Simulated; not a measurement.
## GaN (P6_3mc): the host for defect calculations

Aim: the runs on the perfect crystal GaN (P6_3mc) that a defect calculation needs first.

Method: plane-wave PAW DFT, PBEsol; relaxation of the host's cell and atoms; PAW set soft_1, in the first sound run; inputs show where later runs differ.

**1. The structure**

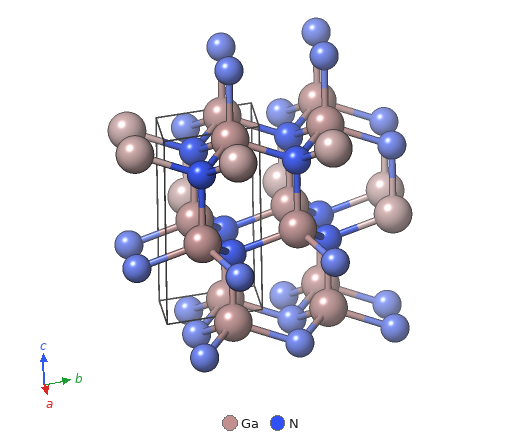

The starting structure, seen slightly off an axis (gallium pink, nitrogen blue). 2×2×1 cells are drawn. Some periodic images of atoms are drawn too.

**2. Host cell relaxation**

Cell and atoms are relaxed together, until forces and stress fall under their thresholds.

Contents of cell/input.yaml:

```yaml
crystal:
  lattice:
    - [3.1889304, 0.0, 0.0]
    - [-1.5944652, 2.7616947, 0.0]
    - [0.0, 0.0, 5.1923572]
  atoms:
    - { symbol: Ga, position: [0.66666667, 0.33333333, 0.49908371] }
    - { symbol: Ga, position: [0.33333333, 0.66666667, 0.99908371] }
    - { symbol: "N", position: [0.66666667, 0.33333333, 0.87591629] }
    - { symbol: "N", position: [0.33333333, 0.66666667, 0.37591629] }
basis:
  ecutwfc: 420
  xc_grid: 2
hamiltonian:
  xc: pbesol
  pseudopotentials: { kind: paw, paw: { folder: soft_1 }, xc_functional: pbe }
kpoints:
  mp_grid: { grid: [10, 10, 6] }
scf:
  occupations: { method: fixed }
  max_iter: 100
relax:
  f_tol: 0.005
  max_steps: 60
  cell: {}
output:
  forces: true
  stress: true
checkpoint:
  write: "../cell.run"
  compress: false
  write_wavefunctions: false
  write_every: 100000
```

Launch:

```bash
> dft run input.yaml --threads 32 --pin off --max-ram 84787MiB --backend cuda --events-out ev --progress --plain --runs-dir out --max-vram 78GiB
```

Numbers of over 12 decimals in the logs are rounded to 6 here.

Log:

```text
[... repeated set-up lines and file paths are left out, and long positions are rounded to six places ...]
Engine: dft, aarch64-unknown-linux-gnu
Pseudopotentials: kind: paw
Pseudopotential: Ga, paw, valence charge 13, recommended cutoff 420 eV (normal), soft_1/Ga.paw
Pseudopotential: N, paw, valence charge 5, recommended cutoff 420 eV (normal), soft_1/N.paw
Functional definition: PBEsol
  exchange = pbesol_x
  correlation = pbesol_c
[...]
Crystal: 4 atoms, lattice volume = 45.728 Å³
Basis set: ecut = 420 eV, 917 PW (Γ), exchange–correlation on 48×48×72 points (8 copies of the dense FFT grid, shifted against one another)
Bands: 22, of which v1, the nominal top of the filled ones, is band 18 counted from 1 (17 counted from 0)
Symmetry: 12 space group operations
Space group: P63mc (ITA 186), of the structure as read, at distance tolerance 3.6e-5 Å
k-points: 56 of 600 (time reversal used)
Non-local potential: Ga, projectors of the file, l = 0: 2, l = 1: 2, l = 2: 3, l = 3: 1
Non-local potential: N, projectors of the file, l = 0: 2, l = 1: 2, l = 2: 1
PAW form: soft (Blöchl's): semilocal exchange-correlation on the pseudo side does not see the compensation charge
PAW frozen core: Ga, regenerated for the run's functional, and the local potential with it (the file was generated under x = pbe(κ = 0.804, μ = 0.219515), c = pbe(β = 0.066725))
PAW frozen core: N, regenerated for the run's functional, and the local potential with it (the file was generated under x = pbe(κ = 0.804, μ = 0.219515), c = pbe(β = 0.066725))
PAW one-centre angular grid: Ga, 590 points (default); XC on 64 Gauss nodes
PAW one-centre angular grid: N, 110 points (default); XC on 64 Gauss nodes
Initial density: superposition of atomic densities (chi_scale 0.1, normalization cell, long waves kept (reshape's long-wave potential 0.00 eV rms))
Initial wavefunctions: pseudopotential atomic-orbital guess
[...]
Functional: x = pbesol(κ = 0.804, μ = 0.123457), c = pbesol(β = 0.046)
SCF iter   1: F=—  HF=-8246.847069 eV  |Δ(HF+E_count)|=         —  Δρ=1.04e-1  dr2=4.16e0  Hψ=4413
preconditioner: auto → Resta (q_TF=auto, 2.622 Å⁻¹)  ε∞=4.9  [insulator: Δε(μ)=2.625 eV  Ē_g=16.790 eV  n_scr=22 (ndim 8)  ℏωp=32.9 eV  f_vac=0.000  ε∞_Penn≈4.9]
SCF iter   2: F=—  HF=-8245.822705 eV  |Δ(HF+E_count)|=    1.02e0  Δρ=4.55e-2  dr2=5.00e-1  Hψ=2309
[...]
SCF iter   9: F=-8245.699792 eV  HF=-8245.699792 eV  |Δ(HF+E_count)|=   2.07e-7  Δρ=2.36e-6  dr2=2.16e-9  Hψ=4478
SCF 1 converged in 9 iterations: F = -8245.699792 eV  dr2 = 2.16e-9
  greatest PAW one-centre occupation: 0.995 electrons in one spin orbital (limit 2), on the Ga atom at site 0 (counted from 0), in its partial waves of l = 2
relax step   1: F+E_penalty+E_count = -8245.69979174 eV  Δ(F+E_penalty+E_count) = +0.000e0 eV  max|allowed force component| = 5.778e-3 eV/Å  Δτ_max = 0.0000 Å  P = -0.963 GPa  Ω = 45.728 Å³  (9 SCF iters, dr2 threshold 1.00e-7 eV, accepted)
[... the SCF cycles and remarks between the steps are left out from here to the last step ...]
relax step   2: F+E_penalty+E_count = -8245.70065717 eV  Δ(F+E_penalty+E_count) = -8.654e-4 eV  max|allowed force component| = 3.660e-3 eV/Å  Δτ_max = 0.0004 Å  P = -0.388 GPa  Ω = 45.588 Å³  energy of the carried Pulay correction = +2.621e-4 eV  (4 SCF iters, dr2 threshold 4.00e-7 eV, accepted)
relax step   3: F+E_penalty+E_count = -8245.70094858 eV  Δ(F+E_penalty+E_count) = -2.914e-4 eV  max|allowed force component| = 9.875e-4 eV/Å  Δτ_max = 0.0001 Å  P = +0.006 GPa  Ω = 45.494 Å³  energy of the carried Pulay correction = +4.398e-4 eV  (4 SCF iters, dr2 threshold 4.00e-7 eV, accepted)
[...]
iter 1 solved again at ethr=2.07e-8 eV; its pass at ethr=3.10e-3 eV (dr2=7.44e-6 eV) is discarded
SCF iter   1: F=—  HF=-8245.700386 eV  |Δ(HF+E_count)|=         —  Δρ=2.27e-5  dr2=5.21e-8  Hψ=8125
[...]
SCF iter   2: F=—  HF=-8245.700525 eV  |Δ(HF+E_count)|=   1.39e-4  Δρ=1.60e-5  dr2=4.06e-8  Hψ=2238
SCF iter   3: F=—  HF=-8245.700525 eV  |Δ(HF+E_count)|=   2.12e-8  Δρ=4.86e-6  dr2=4.15e-9  Hψ=2315
SCF iter   4: F=—  HF=-8245.700525 eV  |Δ(HF+E_count)|=  9.91e-10  Δρ=9.12e-7  dr2=3.03e-10  Hψ=2233
SCF iter   5: F=—  HF=-8245.700525 eV  |Δ(HF+E_count)|=  5.11e-10  Δρ=5.13e-7  dr2=1.30e-10  Hψ=2124
SCF iter   6: F=-8245.700525 eV  HF=-8245.700525 eV  |Δ(HF+E_count)|=  3.64e-12  Δρ=1.34e-7  dr2=7.15e-12  Hψ=6189
SCF 4 converged in 6 iterations: F = -8245.700525 eV  dr2 = 7.15e-12
relax step   4: F+E_penalty+E_count = -8245.70052484 eV  Δ(F+E_penalty+E_count) = +4.237e-4 eV  max|allowed force component| = 1.013e-3 eV/Å  Δτ_max = 0.0000 Å  P = -0.007 GPa  Ω = 45.494 Å³  stress off target by 1.21e-2 GPa  SCF on the basis re-selected at this cell (its energy is not comparable with the rows above)  (6 SCF iters)
basis re-selected at this cell: Δ(F+E_penalty+E_count) = +4.237e-4 eV, ΔP = -0.013 GPa vs the last step (what re-selecting the basis moved, of the pressure what is left beyond the Pulay correction that the steps carried, after the strain that the cell walked [...]
SCF converged after 6 iterations
Free energy (F): -8245.700525 eV
Harris-Foulkes:  -8245.700525 eV  (|F-HF|=7.28e-12)
Internal energy: -8245.700525 eV  (E = F + TS)
E sigma→0 (E₀):  -8245.700525 eV
Fermi energy:    9.608287 eV
--- Per-component energies (eV) ---
  E_band       = -13.556934
  E_kinetic    = 481.083799
  E_local      = -2826.284781  (includes V_loc(G=0)·N_el)
  E_nonlocal   = -107.498525
  E_hartree    = 1786.249424
  E_xc         = -242.666614
  E_vxc        = -261.374435  (∫ρ·V_xc dr)
  E_paw        = -4160.405238  (= ΣΔE_a)
  E_vpaw       = -871.983203  (= ΣTr[D̂ρ^β])
  E_aug_tail   = 0.001420  (compensation charges beyond the density's cutoff)
  E_ewald      = -3177.962166
  E_core_change = 1.782156  (= ΣΔE_core)
  E_smearing   = -0.000000  (= −TS)
  E_closure    = 0.000000  (closes the sum)
  Σ components = -8245.700525   (vs F -8245.700525, Δ=0.00e0)
--- Forces (eV/Å), atoms counted from 1 ---
  atom   1  Ga     0.00000000    -0.00000000     0.00101242
  atom   2  Ga     0.00000000     0.00000000     0.00101242
  atom   3  N      0.00000000     0.00000000    -0.00101341
  atom   4  N      0.00000000    -0.00000000    -0.00101341
  max |Σ_I F_I| component: 1.98e-6 eV/Å
--- Stress (GPa, compression-positive) ---
       -0.012058       0.000000      -0.000000
        0.000000      -0.012058      -0.000000
       -0.000000      -0.000000       0.003658
  P = ⅓ Tr σ = -0.0068 GPa (-0.068 kbar)
--- Band table (eV; the first three rows and the last of 56) ---
  k-point 0: bands = ["-6.4006", "-5.4656", "-3.8717", "-3.8562", "-3.8562", "-3.7947", "-3.7947", "-3.6005", "-3.6005", "-3.5006", [... rest cut ...]
  k-point 1: bands = ["-6.3181", "-5.4972", "-3.8548", "-3.8548", "-3.8495", "-3.8013", "-3.8013", "-3.5912", "-3.5912", "-3.5050", [... rest cut ...]
--- Relaxed structure (3 steps of the walk, 3 accepted, 1 SCFs on fresh bases) ---
  F+E_penalty+E_count = -8245.70052484 eV   max|allowed force component| = 1.013e-3 eV/Å   (the final SCF, on the basis selected at the relaxed cell)
  cell:  # Å, volume = 45.4940 Å³
    - [3.182862, 0, 0]
    - [-1.591431, 2.756439, -1.6510456767796452e-19]
    - [0, -3.1041877472777448e-19, 5.185462]
  atoms:
    - { symbol: Ga, position: [0.666667, 0.333333, 0.499179] }
    - { symbol: Ga, position: [0.333333, 0.666667, 0.999179] }
    - { symbol: N, position: [0.666667, 0.333333, 0.875821] }
    - { symbol: N, position: [0.333333, 0.666667, 0.375821] }
```

The job ended after 2 s (1 × NVIDIA GB200 with 32 threads of Arm Neoverse V2, shared host; peak memory 1.1 GiB; 7.9 s of CPU time).

The steps of the relaxation:

| step | energy less that of the first step (eV) | largest force component (eV/Å) | pressure (GPa) | volume (Å³) |
| --- | --- | --- | --- | --- |
| 1 | 0.0000 | 0.0058 | -0.96 | 45.73 |
| 2 | -0.0009 | 0.0037 | -0.39 | 45.59 |
| 3 | -0.0012 | 0.0010 | 0.01 | 45.49 |
| 4* | -0.0007 | 0.0010 | -0.01 | 45.49 |

Relaxation steps marked * repeat the geometry before them on a plane-wave basis chosen anew for their cell, so energy and pressure can jump there.

The run keeps the 12 symmetry operations that it works with, so distortions that break them were not tested.

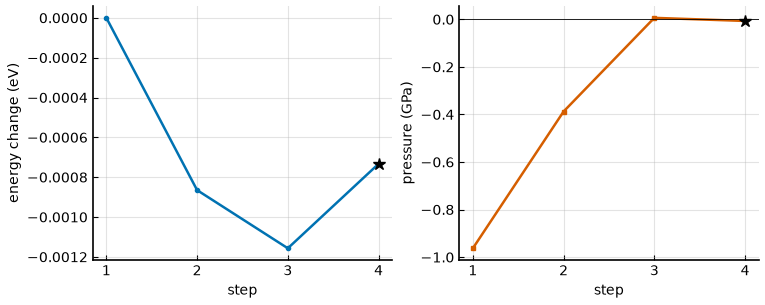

Energy and pressure along the relaxation. Stars mark steps on a basis chosen anew.

| conventional cell, symmetrised | before | after | change |
| --- | --- | --- | --- |
| a (Å) | 3.189 | 3.183 | -0.2 % |
| b (Å) | 3.189 | 3.183 | -0.2 % |
| c (Å) | 5.192 | 5.185 | -0.1 % |
| volume (Å³/atom) | 11.43 | 11.37 | -0.5 % |

The relaxed structure:

```xyz
4
Lattice="3.1829 0.0000 0.0000 -1.5914 2.7564 0.0000 0.0000 0.0000 5.1855" Properties=species:S:1:pos:R:3 pbc="T T T"
Ga    1.5914    0.9188    2.5885
Ga    0.0000    1.8376    5.1812
N     1.5914    0.9188    4.5415
N     0.0000    1.8376    1.9488
```

Numbers from this step:

```
pressure : -0.006819 GPa
```

The cell shrank by 0.5 % in volume.

**3. Dielectric tensors of the host**

The response to a uniform electric field gives the electronic dielectric tensor.

This step: plane-wave PAW DFPT, PBEsol; dielectric tensors, Born charges and zone-centre modes of the host; PAW set soft_1.

Contents of eps/input.yaml:

```yaml
crystal:
  lattice:
    - [3.1828619056, 0.0, 0.0]
    - [-1.5914309528, 2.756439267, 0.0]
    - [0.0, 0.0, 5.1854621329]
  atoms:
    - { symbol: Ga, position: [0.6666666667, 0.3333333333, 0.4991792422] }
    - { symbol: Ga, position: [0.3333333333, 0.6666666667, 0.9991792422] }
    - { symbol: "N", position: [0.6666666667, 0.3333333333, 0.8758207578] }
    - { symbol: "N", position: [0.3333333333, 0.6666666667, 0.3758207578] }
basis:
  ecutwfc: 420
hamiltonian:
  xc: pbesol
  pseudopotentials: { kind: paw, paw: { folder: soft_1 }, xc_functional: pbe }
kpoints:
  mp_grid: { grid: [9, 9, 5] }
scf:
  occupations: { method: fixed }
  max_iter: 100
phonons:
  method: dfpt
  dielectric: true
  rigid_motions: translations
```

Log:

```text
[...]
Crystal: 4 atoms, lattice volume = 45.494 Å³
Basis set: ecut = 420 eV, 893 PW (Γ), exchange–correlation on 48×48×72 points (8 copies of the dense FFT grid, shifted against one another)
Bands: 22, of which v1, the nominal top of the filled ones, is band 18 counted from 1 (17 counted from 0)
Symmetry: 12 space group operations
k-points: 115 of 405 (irreducible under 2 space group operations, time reversal used)
[...]
SCF iter   1: F=—  HF=-8246.859894 eV  |Δ(HF+E_count)|=         —  Δρ=1.04e-1  dr2=4.20e0  Hψ=9075
[...]
SCF iter   2: F=—  HF=-8245.823220 eV  |Δ(HF+E_count)|=    1.04e0  Δρ=4.56e-2  dr2=5.02e-1  Hψ=4928
[...]
SCF iter  10: F=-8245.700344 eV  HF=-8245.700344 eV  |Δ(HF+E_count)|=  7.40e-10  Δρ=3.49e-7  dr2=4.04e-11  Hψ=15788
SCF 1 converged in 10 iterations: F = -8245.700344 eV  dr2 = 4.04e-11
[...]
the response reads at least the filled bands of the reference SCF and the lowest empty band at each k-point, and that SCF's band table does not vouch for those bands. The notice of the band table in this run's record says why
[...]
NSCF: frozen V_eff on 1 k-points
[...]
NSCF: frozen V_eff on 36 k-points, pencils in batches of 32, up to order 88
[...]
DFPT response loops at q = (0, 0, 0) (fractional): preconditioner auto → Resta (q_TF=auto, 2.624 Å⁻¹)  ε∞=5.7 (no band partly filled); β = 1.00, the filter's whole step (`scf.mixing.beta` (0.50) is not read by the response loops at its default; [...]
[...]
DFPT response loops at Γ: preconditioner auto → Resta (q_TF=auto, 2.624 Å⁻¹)  ε∞=5.7 (no band partly filled); β = 1.00, the filter's whole step (`scf.mixing.beta` (0.50) is not read by the response loops at its default; [...]
── the response to a field inside a basis, on 12×12×8 k-points: an SCF that follows is theirs, and a resumed run solves both again ──
[...]
Bands: 19, of which v1, the nominal top of the filled ones, is band 18 counted from 1 (17 counted from 0)
k-points: 168 of 1152 (irreducible under 4 space group operations, time reversal used)
[...]
Eigensolver: Dense (168 Hₖ)
SCF iter   1: F=—  HF=-8245.697712 eV  |Δ(HF+E_count)|=         —  Δρ=3.48e-4  dr2=1.64e-5
[...]
SCF iter   4: F=-8245.697711 eV  HF=-8245.697711 eV  |Δ(HF+E_count)|=   1.84e-6  Δρ=1.07e-5  dr2=2.57e-8
SCF 1 converged in 4 iterations: F = -8245.697711 eV  dr2 = 2.57e-8
[...]
WARN: field response: ε∞ stands inside a basis, on 12×12×8 points; [...]
SCF converged after 10 iterations
Free energy (F): -8245.700344 eV
[...]
Internal energy: -8245.700344 eV  (E = F + TS)
E sigma→0 (E₀):  -8245.700344 eV
Fermi energy:    9.608406 eV
[...]
--- Band table (eV; the first three rows and the last of 115) ---
[...]
--- Phonons (Γ-DFPT): 4 representative perturbations + reference (Σ response iterations 22) ---
  k mesh reduced under 2 symmetry operations, with k and −k counted as one. Each operation leaves every solved perturbation unchanged. A smaller set is not considered because the run solves the response to a homogeneous field
  ASR residual: 1.998e-4 → 0.000e0 eV/Å²; symmetrization residual: 9.965e-10 eV/Å²
  ASR residual per site (eV/Å²): 1.70e-4 1.70e-4 2.00e-4 2.00e-4
  Γ frequencies (cm⁻¹): 0.00 0.00 0.00 136.42 136.42 327.00 521.32 543.91 543.91 552.53 552.53 677.26
  ε∞ (high-frequency dielectric tensor):
        5.833899    -0.000000     0.000000
        0.000000     5.833899    -0.000000
        0.000000    -0.000000     6.017787
  ε⁰ (static dielectric tensor: ions relaxed, cell fixed):
       10.102242    -0.000000    -0.000000
        0.000000    10.102242     0.000000
       -0.000000     0.000000    11.180844
  ε⁰ − ε∞ (ionic part):
        4.268343     0.000000    -0.000000
        0.000000     4.268343     0.000000
       -0.000000     0.000000     5.163058
  softest optical mode at Γ: 136.42 cm⁻¹; the repairs (sum rule, projections) moved no ω² at Γ by more than (1.97 cm⁻¹)²
  Born effective charges Z* (e; rows j = field, columns β = displacement):
    site 0:
         2.60934   -0.00000   -0.00000
         0.00000    2.60934   -0.00000
         0.00000   -0.00000    2.75061
    site 1:
         2.60934   -0.00000   -0.00000
         0.00000    2.60934   -0.00000
         0.00000    0.00000    2.75061
    site 2:
        -2.60934    0.00000    0.00000
         0.00000   -2.60934    0.00000
        -0.00000   -0.00000   -2.75061
    site 3:
        -2.60934   -0.00000    0.00000
        -0.00000   -2.60934    0.00000
        -0.00000    0.00000   -2.75061
  Z* charge neutrality: 2.335e-3 e pre-enforcement
  solved inside a basis spanned on kpoints, on 12×12×8 k-points, its susceptibility summed on 18×18×10: ε∞ is read to err by 1.7e-2, Z* by 1.5e-2 e (field_mesh: kpoints solves on kpoints); Z* is corrected for what the basis lacks
  optical modes at Γ without the LO–TO term, one row a degenerate level:
      ω (cm⁻¹)  modes    IR ((D/Å)²/amu)
        136.42      2             0.0000
        327.00      1             0.0000
        521.32      1            29.9302
        543.91      2            53.8698
        552.53      2             0.0000
        677.26      1             0.0000
  optical modes at Γ + LO–TO along q̂ = [1.0000, 0.0000, 0.0000]:
      ω (cm⁻¹)  modes    IR ((D/Å)²/amu)
        136.42      2             0.0000
        327.00      1             0.0000
        521.32      1            29.9302
        543.91      1            26.9349
        552.53      2             0.0000
        677.26      1             0.0000
        715.75      1            26.9349
  optical modes at Γ + LO–TO along q̂ = [0.0000, 1.0000, 0.0000]:
      ω (cm⁻¹)  modes    IR ((D/Å)²/amu)
        136.42      2             0.0000
        327.00      1             0.0000
        521.32      1            29.9302
        543.91      1            26.9349
        552.53      2             0.0000
        677.26      1             0.0000
        715.75      1            26.9349
  optical modes at Γ + LO–TO along q̂ = [0.0000, 0.0000, 1.0000]:
      ω (cm⁻¹)  modes    IR ((D/Å)²/amu)
        136.42      2             0.0000
        327.00      1             0.0000
        543.91      2            53.8698
        552.53      2             0.0000
        677.26      1             0.0000
        710.60      1            29.9302
```

Elapsed: 9.3 s, on 1 × NVIDIA GB200 with 32 threads; peak memory 2.1 GiB; 96 s of CPU time.

Electronic dielectric tensor:

```
5.83 0.00 0.00
0.00 5.83 0.00
0.00 0.00 6.02
```

Static dielectric tensor:

```
10.10  0.00  0.00
 0.00 10.10  0.00
 0.00  0.00 11.18
```

The principal values of the electronic dielectric tensor are 5.83, 5.83 and 6.02. The principal values of the static dielectric tensor are 10.10, 10.10 and 11.18.

(Continued in part 2 of 3.)

[Logs are printed without paths, hosts, clocks, repeated set-up lines and the standing remarks that a program may print on its own settings, such as how far it seeks lower states.]

[Hosts, paths, dates, database ids (printed as entryN), source tags and the programs' standing remarks are cut or masked in the printed files.]

[Runs of the host that timed out are not shown.]

[For some hosts the program warned that the k-mesh of the response run may be too coarse for force constants and the static dielectric constant; such warnings are not always shown.]
